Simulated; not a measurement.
# V_O (site 1) (0) in a 56-atom cell of LiMgVO4 (Cmcm), part 2 of 2

Aim: the structure, spin and electronic states of V_O (site 1) in LiMgVO4 (Cmcm) with charge 0. The model is a cell of 56 host atoms with 1 O taken out.

Plane-wave PAW DFT, PBEsol; relaxation and single points of a defect supercell.

So far: Starting point; Relaxation, PBEsol.

**3. Levels and charges at this geometry**

Level of this step: plane-wave PAW DFT, PBEsol; single point of a neutral defect supercell on the structure relaxed with PBEsol.

The relaxed structure is kept and the sampling changed to a 2×2×2 shifted mesh. This run also reports how far each state near the gap is spread, and the spin density at the nuclei.

The sampling is now a 2×2×2 shifted mesh.

Input file q0_M2.point/input.yaml:

```yaml
crystal:
  checkpoint: "../q0_M2.relax.run"
  host: checkpoint
basis:
  ecutwfc: 420
  xc_grid: 2
hamiltonian:
  xc: pbesol
kpoints:
  mp_grid: { grid: [2, 2, 2], shift: [0.5, 0.5, 0.5] }
magnetization:
  spin_polarized: true
  initial_magnetization: 2
  spin_locking: { lock_magnetization: hard }
scf:
  occupations: { method: fermi_dirac, width: 0.01 }
  max_iter: 100
output:
  forces: true
  eigenvalues: true
  charged_corrections:
    epsilon: [3.63, 3.69, 3.6]
    static_epsilon: [12.15, 8.58, 7.38]
    defect_position: [0.757544, 0.492456, 0.262356]
  eigenstates: { localisation: true }
  populations: true
  efg: {}
  band_densities: [{ bands: [v1, v1] }, { bands: [c1, c1] }]
  write_density: true
  write_potential: true
  volumetric_format: npy
  elf: true
checkpoint:
  read: "../q0_M2.relax.run"
  write: "../q0_M2.point.run"
  compress: false
  write_wavefunctions: false
  write_every: 100000
```

Run with:

```
dft run input.yaml --threads 4 --pin off --max-ram 7536MiB --backend cpu --events-out ev --progress --plain --runs-dir out
```

Numbers of over 12 decimals in the logs are rounded to 6 here.

What it wrote:

```text
[...]
crystal.checkpoint: the structure is that of <dir>, a `relax` run, at its step 8: its result, under pbesol at a charge of 0 e; 55 atoms read, 0 with a starting moment; crystal.structure_sha256 for this input is
[...]
Crystal: 55 atoms, lattice volume = 599.453 Å³
Basis set: ecut = 420 eV, 11639 PW (Γ), exchange–correlation on 144×120×144 points (8 copies of the dense FFT grid, shifted against one another)
Bands: 253, of which v1, the nominal top of the filled ones, is band 197 counted from 1 (196 counted from 0)
Symmetry: 1 space group operations
[...]
k-points: 4 of 8 (time reversal used)
[...]
Stability of the state it starts from, as read at its close in the collinear treatment: not read negative (Ritz values of 1 − χ₀K, real part plus size of imaginary part, from 1.0 to 1.2, by its mixing steps under no symmetry); [...]
Starting moments: Σ|m| = 2 μB on 55 of 55 sites; this step starts from the density that it was given
[...]
iter 1 solved again at ethr=6.16e-6 eV; its pass at ethr=3.10e-3 eV (dr2=2.43e-2 eV) is discarded
[...]
SCF iter  12: F=-57446.808702 eV  HF=-57446.808702 eV  |F-HF|=7.41e-8  |Δ(HF+E_count)|=   1.26e-8  Δρ=1.90e-6 (↑1.90e-6 ↓1.81e-6)  dr2=9.26e-8  dr2_m=2.11e-9  M=2.000 μB ∫|m|=2.275 μB  ethr=2.54e-11  ⟨swp⟩=6.0  Hψ=9375  notcnv=0
SCF 1 converged in 12 iterations: F = -57446.808702 eV  dr2 = 9.26e-8
[...]
SCF converged after 12 iterations
[...]
Magnetization: 2.0000 μB (198.0000 up, 196.0000 down)
Absolute magnetization: 2.2777 μB (∫|ρ↑−ρ↓|, with the PAW one-centre terms)
[...]
Per-site moments (μB) at R_I (Å): [(4.91430297143131e-5, 0.798189), (0.000572814, 0.770088), (0.000590298, 0.770223), [... 52 left out ...]
Free energy (F): -57446.808702 eV
[...]
Internal energy: -57446.807788 eV  (E = F + TS)
E sigma→0 (E₀):  -57446.808245 eV
Entropy (-TS):   -0.000913 eV (-0.017 meV/atom)
Fermi energy:    8.566133 (↑ 8.605164, ↓ 6.859281) eV
[...]
--- Forces (eV/Å), atoms counted from 1 ---
  atom   1  Li     0.00115681     0.01028077    -0.00111004
  atom   2  Li     0.00207812    -0.00051438     0.00447973
  [... 4 atoms left out ...]
  atom   7  Li    -0.00377139     0.01630412    -0.00283593
  [... 1 atom left out ...]
  atom   9  Mg     0.00316662    -0.01099355    -0.00416552
  [... 5 atoms left out ...]
  atom  15  Mg     0.00409664     0.00837127     0.00559818
  [... 7 atoms left out ...]
  atom  23  V     -0.02531939     0.01014136    -0.00685535
  [... 3 atoms left out ...]
  atom  27  O     -0.00716542    -0.00285581     0.01169340
  [... 10 atoms left out ...]
  atom  38  O     -0.01160814     0.01422390     0.07439070
  [... 4 atoms left out ...]
  atom  43  O      0.01944283     0.00515353    -0.06637876
  [... 4 atoms left out ...]
  atom  48  O      0.00987184    -0.02153854    -0.00033905
  [... 2 atoms left out ...]
  atom  51  O      0.02886422    -0.04547099    -0.00406848
  atom  52  O      0.01204914     0.02629376     0.04847135
  [... 3 atoms left out ...]
  max |Σ_I F_I| component: 1.44e-5 eV/Å
--- PAW observables at the nuclei: V_zz in 10²¹ V/m², potentials from the cell's mean, atoms counted from 1 ---
  [... 12 lines on atoms farther from the defect left out ...]
  atom   7  Li V_zz =    +0.338836   η = 0.1119   by run symmetry: allowed
            electrostatic potential = -169.182607 V   contact ρ = 93.075394 e/Å³   contact ρ_s (e/Å³): all electrons +0.014809, valence +0.014529
  [... 2 lines on atoms farther from the defect left out ...]
  atom   9  Mg V_zz =    +1.585231   η = 0.2315   by run symmetry: allowed
[...]
atom  15  Mg V_zz =    +1.582655   η = 0.2216   by run symmetry: allowed
[...]
atom  23  V  V_zz =    +9.986970   η = 0.6951   by run symmetry: allowed
[...]
atom  27  O  V_zz =    +1.731620   η = 0.1894   by run symmetry: allowed
[...]
atom  38  O  V_zz =    +1.696092   η = 0.3070   by run symmetry: allowed
[...]
atom  43  O  V_zz =    +1.720414   η = 0.3062   by run symmetry: allowed
[...]
atom  48  O  V_zz =    +2.557432   η = 0.0231   by run symmetry: allowed
[...]
atom  51  O  V_zz =    +2.031962   η = 0.5919   by run symmetry: allowed
[...]
atom  52  O  V_zz =    +1.724697   η = 0.1879   by run symmetry: allowed
[...]
--- Band table (eV; the first three rows and the last of 8) ---
[...]
[... further k-points left out ...]
--- Löwdin populations: 55 sites ---
  site symbol       q [e]    m [muB]
     0     Li      2.2909     0.0005
     1     Li      2.2957     0.0039
  [... 4 atoms left out ...]
     6     Li      2.3155     0.0314
  [... 1 atom left out ...]
     8     Mg      8.4166     0.0243
  [... 5 atoms left out ...]
    14     Mg      8.4165     0.0243
  [... 7 atoms left out ...]
    22      V     11.9813     1.5672
  [... 3 atoms left out ...]
    26      O      6.7925     0.0024
  [... 10 atoms left out ...]
    37      O      6.8357    -0.0447
  [... 4 atoms left out ...]
    42      O      6.8365    -0.0449
  [... 4 atoms left out ...]
    47      O      6.9539     0.0056
  [... 2 atoms left out ...]
    50      O      7.0616     0.0307
    51      O      6.7934     0.0022
  [... 3 atoms left out ...]
  spilling = 0.005715 (of n_electrons = 394.000000)
--- Band densities, each state counted as filled ---
  window                                       electrons  max residual (eV)  cut levels
  bands: [v1, v1]                    1.000000 + 1.000000             3.2e-4           0
  bands: [c1, c1]                    1.000000 + 1.000000             1.3e-4           0
```

Elapsed: 2.4 min, on 4 threads of Arm Neoverse V1, shared host; peak memory 3.3 GiB.

The column dr2 measures how far the density is from self-consistency, as an energy; F and HF (Harris–Foulkes) agree once it is small.

Under PBEsol at a 2×2×2 shifted mesh the largest force component on this structure is 0.07 eV/Å.

States next to the filling edge at the first k-point, on the run's own zero (eigenstates.tsv). The participation number counts the atoms that a state is spread over, of 55; bands count from 0.

```csv
spin,band,energy (eV),occupation,participation,largest share on,share
down,190,4.657,1.00,24.1,O55,0.10
down,191,4.719,1.00,15.8,O51,0.16
down,192,4.796,1.00,26.9,O53,0.07
down,193,4.836,1.00,21.3,O42,0.09
down,194,5.000,1.00,26.2,O38,0.08
down,195,5.162,1.00,14.7,O38,0.14
down,196,8.565,0.00,10.0,V23,0.26
down,197,8.671,0.00,10.1,V18,0.20
down,198,8.786,0.00,9.7,V24,0.24
down,199,8.797,0.00,11.9,V24,0.15
down,200,8.836,0.00,9.4,V18,0.24
up,192,4.789,1.00,27.1,O45,0.06
up,193,4.827,1.00,20.2,O39,0.09
up,194,4.997,1.00,26.1,O38,0.08
up,195,5.161,1.00,15.4,O38,0.13
up,196,7.185,1.00,2.5,V23,0.62
up,197,8.529,1.00,3.5,V23,0.52
up,198,8.641,0.03,11.0,V18,0.19
up,199,8.741,0.00,10.4,V22,0.22
up,200,8.757,0.00,9.9,V22,0.20
up,201,8.779,0.00,10.6,V24,0.20
up,202,8.819,0.00,10.8,V18,0.21
```

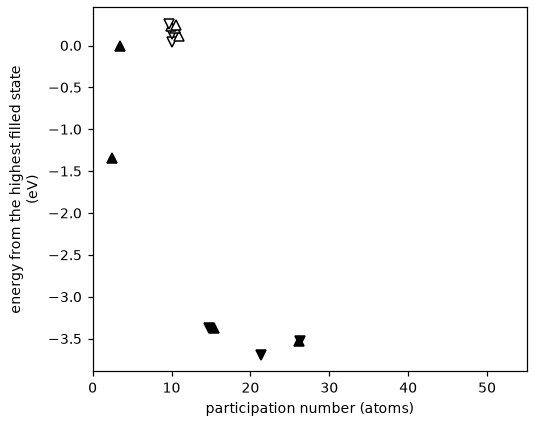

States next to the filling edge at the first k-point: energy against spread. Filled marks are occupied, open marks empty; triangles up and down are the spins.

Under PBEsol at the first k-point of a 2×2×2 shifted mesh, the highest filled state is spin up, spread over 4 of 55 atoms, and the lowest empty one, 0.04 eV above it, is spin down, spread over 10 of 55 atoms.

Valence electrons by atom (Löwdin), nearest atoms first, with the excess over far atoms of the same element, which can also hold differences between inequivalent host sites (the log counts sites from 0):

| atom | distance from the centre (Å) | electrons | excess |
| --- | --- | --- | --- |
| V23 | 1.98 | 11.981 | 0.279 |
| Mg15 | 2.34 | 8.417 | 0.010 |
| Mg9 | 2.34 | 8.417 | 0.010 |
| Li7 | 2.50 | 2.315 | 0.023 |
| O48 | 2.79 | 6.954 | 0.127 |
| O51 | 2.81 | 7.062 | 0.235 |
| O43 | 2.89 | 6.836 | 0.010 |
| O38 | 2.90 | 6.836 | 0.009 |

The largest moments in the atoms' spheres: V23 0.82, V22 0.05, O43 -0.04, O38 -0.04, V17 0.04, V20 0.04 μB.

Contact couplings A = (2/3) μ0 ge μB gN μN ρs / (2S h), for each element's most abundant magnetic isotope:

```
atom  isotope  distance from the centre (Å)  contact spin density (e/Å³)  A (MHz)
 V23      51V                          1.98                         4.28    373.6
 O52      17O                          2.92                        0.151     -6.8
 O27      17O                          2.93                        0.148     -6.7
 O48      17O                          2.79                       0.0971     -4.4
 O47      17O                          3.11                       0.0816     -3.7
 V22      51V                          4.34                      -0.0415     -3.6
 O44      17O                          3.11                       0.0798     -3.6
 Mg9     25Mg                          2.34                        0.110     -2.2
Mg15     25Mg                          2.34                        0.109     -2.2
 O38      17O                          2.90                      -0.0444      2.0
```

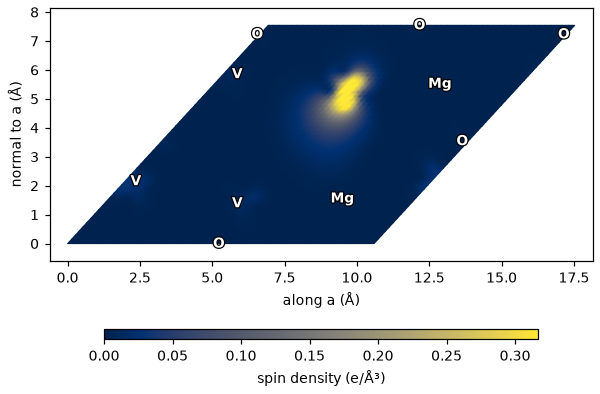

Spin density in the ac plane at fractional y = 0.492, through the centre, with atoms of Mg and V and O within 0.45 Å of it.

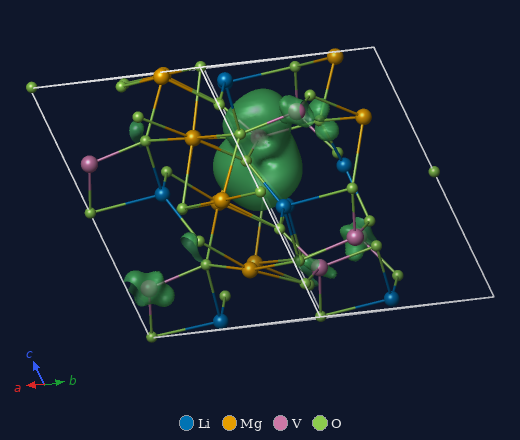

Surface of spin density = 0.028 e/Å³, which holds about 70 % of the integral of its size. Bonds to atoms that aren't drawn are left out.

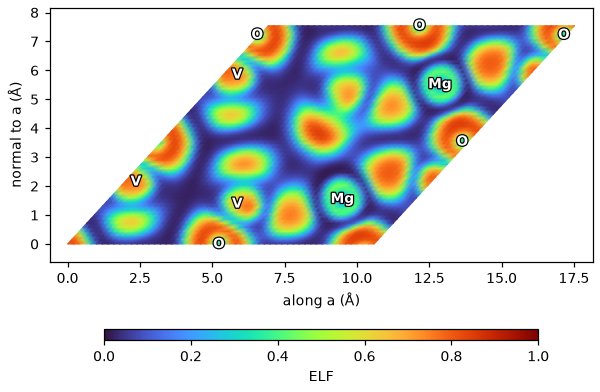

ELF in the ac plane at fractional y = 0.492, through the centre, with atoms of Mg and V and O within 0.45 Å of it. It is the smooth field of the valence electrons, not physical close to the nuclei.

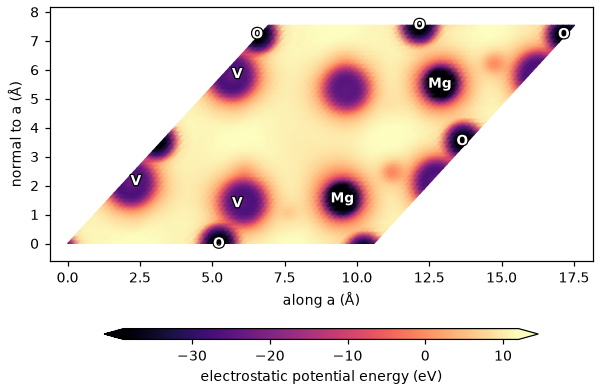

Electrostatic potential energy in the ac plane at fractional y = 0.492, through the centre, with atoms of Mg and V and O within 0.45 Å of it. With pseudopotentials it is smooth inside the atoms' cores, unlike the true potential.

From the caveats of place-levels on the PBEsol run of this state at a 2×2×2 shifted mesh, each cut to its opening words:

- charge 0 (2 μB): its displacements don't fall off away from the defect: farther atoms stand 0.032 Å off the host's places
- charge 0 (2 μB): its moments are held at its close (magnetization.spin_locking), by a field of 0.021 eV a Bohr magneton, and its energy and levels are of the state that this [...]

**4. Outcome**

- charge: 0
- total moment: 2.00 μB, locked in the input
- energy over the lowest state of this charge, uncorrected: 0.58 eV
- energy gained in the first finished relaxation of this state as set up: 1.92 eV, from the randomly displaced start
- largest displacement from the ideal sites: 0.48 Å
- atoms nearest to the centre: V 1.98, Mg 2.34, Mg 2.34, Li 2.50, O 2.79, O 2.81 Å
- highest filled state at the first k-point: spin up, spread over 4 of 55 atoms
- lowest empty state at the first k-point: 0.04 eV above it, spin down, spread over 10 of 55 atoms
- largest contact hyperfine coupling: 374 MHz (51V, V23)

What this shows: At charge 0 the cell relaxes by 1.92 eV from its start (a figure that depends in part on that start) in its first finished relaxation; after the last one (PBEsol) atoms stand up to 0.48 Å from the ideal sites; at the first k-point the highest filled state is spread over 4 of 55 atoms and the lowest empty one lies 0.04 eV above it. place-levels (PBEsol) holds charge 0 at 0 μB (lowest) and 2 μB (0.58 eV over the lowest), and puts (+1/0) at 2.95 eV and (0/−1) at 3.41 eV (with band filling) above the valence top, with a gap of 3.41 eV. Another run of this charge, with another spin or start, lies 0.58 eV lower under PBEsol at a 2×2×2 shifted mesh, so this is not the ground state. The energy fell by 1.922 eV from the randomly displaced start; against the sites as typed, Li7 ends farthest off, by 0.48 Å, once the mean shift is taken out. Keep in mind: the images are only 8.4 Å apart; PBEsol makes the gap too small and tends to spread out bound carriers.

[Logs are printed without paths, hosts, clocks, repeated set-up lines and the standing remarks that a program may print on its own settings, such as how far it seeks lower states.]

[Hosts, paths, dates, database ids (printed as entryN), source tags and the programs' standing remarks are cut or masked in the printed files.]

[A defect's name tells the site on which it was built; relaxed atoms can leave that site.]

[For some hosts the program warned that the k-mesh of the response run may be too coarse for force constants and the static dielectric constant; such warnings are not shown here.]
